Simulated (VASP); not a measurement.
# TaAs: structure and properties in VASP, part 2 of 2

How well does PBE reproduce what experiment finds for TaAs? The cell is relaxed first, and properties follow on it. The start is a computed cell from the Materials Project.

VASP 6.6.1; PBE; plane waves and PAW (Ta_pv, As).

So far. Step 5 (Band structure (PBE)): There is no gap at this level; the bands overlap by 0.03 eV. Step 6 (Total and projected DOS (PBE)): The finer mesh and the other smearing move the Fermi level by -0.02 eV from the 7×7×7 run, a small shift, which tests the Fermi level alone. Of the states within 0.3 eV of the Fermi level, the largest shares in the PAW spheres are Ta d 61 % and As p 6 %. The relaxed cell has a = 3.466, c = 11.738 Å (conventional setting).

## (7) Zone-centre phonons (PBE)

Zone-centre modes test whether the atoms sit at a minimum within this cell. IBRION = 8 takes the force constants from linear response, which needs tightly converged orbitals.

INCAR reads:

```
SYSTEM = TaAs
PREC = Accurate
ENCUT = 400
EDIFF = 1E-08
NELM = 100
ISMEAR = 1
SIGMA = 0.2
LREAL = .FALSE.
ALGO = Normal
GGA = PE
NBANDS = 22
LASPH = .TRUE.
LORBIT = 11
LWAVE = .FALSE.
LCHARG = .FALSE.
KPAR = 4
IBRION = 8
ISIF = 2
```

POSCAR reads:

```
TaAs
1.0
    0.0000000000     -3.4663246137      0.0000000000
   -3.4663246137      0.0000000000      0.0000000000
    1.7331623068     -1.7331623068     -5.8688469380
Ta As
2 2
Direct
    0.5001829378      0.9998170622      0.9996341244
    0.7501829378      0.2498170622      0.4996341244
    0.0824164822      0.4175835178      0.8351670356
    0.3324164822      0.6675835178      0.3351670356
```

KPOINTS reads:

```
Automatic mesh
0
Gamma
12 12 12
0 0 0
```

PAW data sets: Ta_pv and As (PBE family, release 64).

On the command line:

```sh
mpirun -np 4 vasp_std
```

Wall time 22 min (4 MPI ranks of AMD EPYC 7R43, shared host); peak memory 3.9 GiB; 87 min of CPU time.

Energies printed during the response cycles are not total energies of the cell.

This step gave:

```yaml
bands: 22
irreducible_k_points: 163
pressure_of_the_cell: -0.003347 GPa
largest_force_of_the_cell: 0.004172 eV/Å
fermi_energy: 6.858 eV
```

The modes at Γ (shares of kinetic energy by element, %):

| mode | frequency (cm⁻¹) | symmetry | Ta % | As % |
| --- | --- | --- | --- | --- |
| 1 | 0.0 | acoustic | 71 | 29 |
| 2 | 0.0 | acoustic | 71 | 29 |
| 3 | 0.0 | acoustic | 71 | 29 |
| 4 | 120.5 | E | 79 | 21 |
| 5 | 120.5 | E | 79 | 21 |
| 6 | 163.1 | B | 99 | 1 |
| 7 | 222.8 | E | 28 | 72 |
| 8 | 222.8 | E | 28 | 72 |
| 9 | 242.1 | A1 | 29 | 71 |
| 10 | 246.2 | E | 22 | 78 |
| 11 | 246.2 | E | 22 | 78 |
| 12 | 251.7 | B | 1 | 99 |

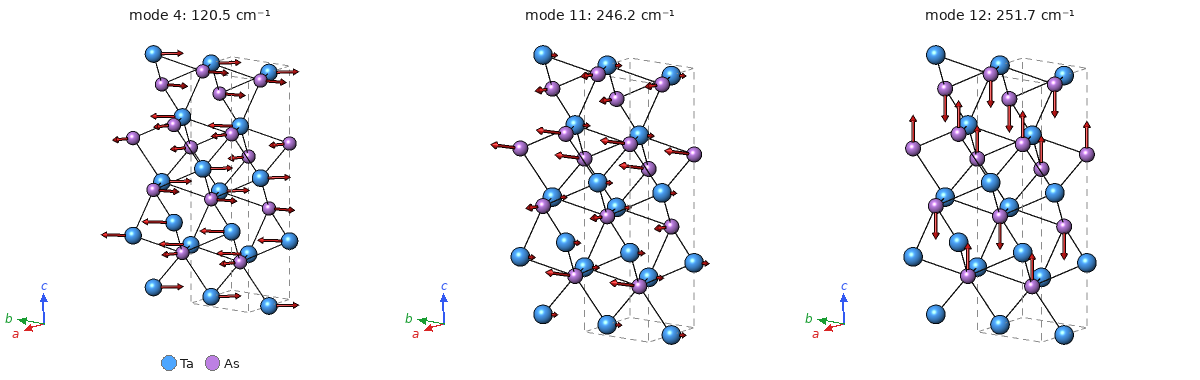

Displacement patterns of modes 4, 11 and 12 at Γ; arrows are exaggerated. 1×2×1 conventional cells are drawn. Some periodic images of atoms are drawn too.

The three acoustic modes come out at zero, and all others are real. By the characters of their eigenvectors the optical modes sort into (cm⁻¹) Raman active: E 120, B 163, E 223, A1 242, E 246, B 252; infrared active: E 120, E 223, A1 242, E 246. B labels carry no number here, since it depends on the setting of the axes.

## (8) Field gradients at the nuclei (PBE)

Field gradients probe how far the charge around each nucleus departs from cubic symmetry; LASPH keeps the non-spherical terms inside the spheres.

INCAR reads:

```
SYSTEM = TaAs
PREC = Accurate
ENCUT = 400
EDIFF = 1E-07
NELM = 100
ISMEAR = 0
SIGMA = 0.05
LREAL = .FALSE.
ALGO = Normal
GGA = PE
NBANDS = 22
LASPH = .TRUE.
LORBIT = 11
LWAVE = .FALSE.
LCHARG = .FALSE.
KPAR = 4
LEFG = .TRUE.
```

POSCAR is that of step 7.

KPOINTS reads:

```
Automatic mesh
0
Gamma
7 7 7
0 0 0
```

On the command line:

```sh
mpirun -np 4 vasp_std
```

Elapsed: 14 s, on 4 MPI ranks; peak memory 0.59 GiB; 53 s of CPU time.

This step gave:

| Property | Result |
| --- | --- |
| irreducible k-points | 40 |
| free energy (TOTEN) | -35.10 eV |
| Fermi energy | 6.850 eV |
| pressure | 0.04548 GPa |

Electric field gradients, by row:

| atom | Vxx (V/Å²) | Vyy (V/Å²) | Vzz (V/Å²) | asymmetry |
| --- | --- | --- | --- | --- |
| Ta1 | 12.91 | 5.188 | -18.09 | 0.427 |
| Ta2 | 12.91 | 5.188 | -18.09 | 0.427 |
| As3 | -13.03 | -6.618 | 19.65 | 0.326 |
| As4 | -13.03 | -6.618 | 19.65 | 0.326 |

The largest gradient, 19.65 V/Å², sits on As3 and like sites; times the quadrupole moment of a nucleus that has one, it gives the coupling that NMR and NQR see.

## (9) Outcome

```yaml
relaxed_volume: 17.63 Å³/atom
relaxed_conventional_cell_a_b_c: 3.466, 3.466, 11.738 Å
space_group_after_relaxing_within_0p02_a: I4_1md (No. 109)
band_gap: none; bands overlap by 0.03 eV
dos_at_the_fermi_level: 0.00112 states/eV/cell
highest_zone_centre_mode: 252 cm⁻¹
largest_field_gradient_vzz: 19.65 V/Å² on As3
```

In words: With PBE, TaAs relaxes to 17.63 Å³/atom in space group I4_1md (held by the symmetry of the run) and has bands that overlap by only 0.03 eV (a semimetal, or a small gap that this level closes). Band structure (PBE): Of the bands kept, 2 cross the Fermi level on this path. Zone-centre phonons (PBE): The highest mode in this list at Γ, 251.7 cm⁻¹, is mostly motion of As (99 % of the kinetic energy). Spin-orbit coupling is left out, and with elements this heavy it would split and shift bands near the Fermi level. Modes at Γ alone can't show that the crystal is stable at other wave vectors. No search among competing phases was made, and a listed structure need not be the one stable at ambient conditions. All values are for a static lattice at zero temperature.

Calculation against experiment:

| quantity | measured | PBE |
| --- | --- | --- |
| lattice constant a (Å) | 3.43349 | 3.466 (+1.0 %) |
| lattice constant c (Å) | 11.633 | 11.738 (+0.9 %) |
| Raman mode, E(1) (cm⁻¹) | 125.6 | 120 (-4.1 %) |
| Raman mode, E(2) (cm⁻¹) | 232.6 | 223 (-4.2 %) |
| Raman mode, A1 (cm⁻¹) | 251.9 | 242 (-3.9 %) |
| Raman mode, E(3) (cm⁻¹) | 260.9 | 246 (-5.6 %) |

Measured values from arxiv:2307.16009 (2023) and arxiv:1603.05741 (2016).

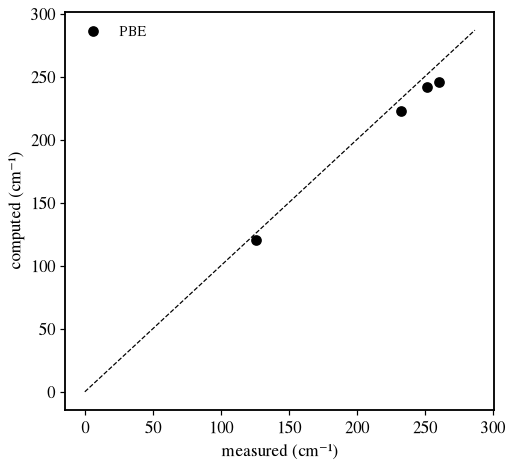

Computed against measured frequencies; the dashed line marks agreement.

How well it matches: Measured modes were matched to the nearest mode of that symmetry; at PBE, 4 of them have a partner, and the computed frequencies miss them by 4.5 % on average (mean signed -4.5 %), which is fair agreement. 2 further measured lines are left out: they lack a usable label, or no computed mode of their label or degeneracy could be paired (by label, or within 15 % without labels). The lattice constant a is off by +1.0 %: fair agreement. The lattice constant c is off by +0.9 %: fair agreement. The grades are ours: good and fair within 0.7 and 1.5 % for the lattice constant a, 0.8 and 2 % for the lattice constant c and 3 and 7 % for the Raman mode. Zero-point motion and thermal expansion (measured at up to 80 K) are not in the computed lattice constants and Raman mode. As a rule both would widen the computed cell, so the excess over experiment is if anything larger than shown.

[Lines on the potential files, build, host, timing and source positions are cut from VASP's logs without a mark.]

[Logs are printed without paths, hosts, clocks, repeated set-up lines and the standing remarks that a program may print on its own settings, such as how far it seeks lower states.]

[Hosts, paths, dates, database ids (printed as entryN), source tags and the programs' standing remarks are cut or masked in the printed files.]

[A measured line is paired with the nearest computed mode of its activity, which favours agreement.]

[In band tables of VASP the shares of atoms and orbitals are scaled to a sum of 1 inside the atoms' spheres.]
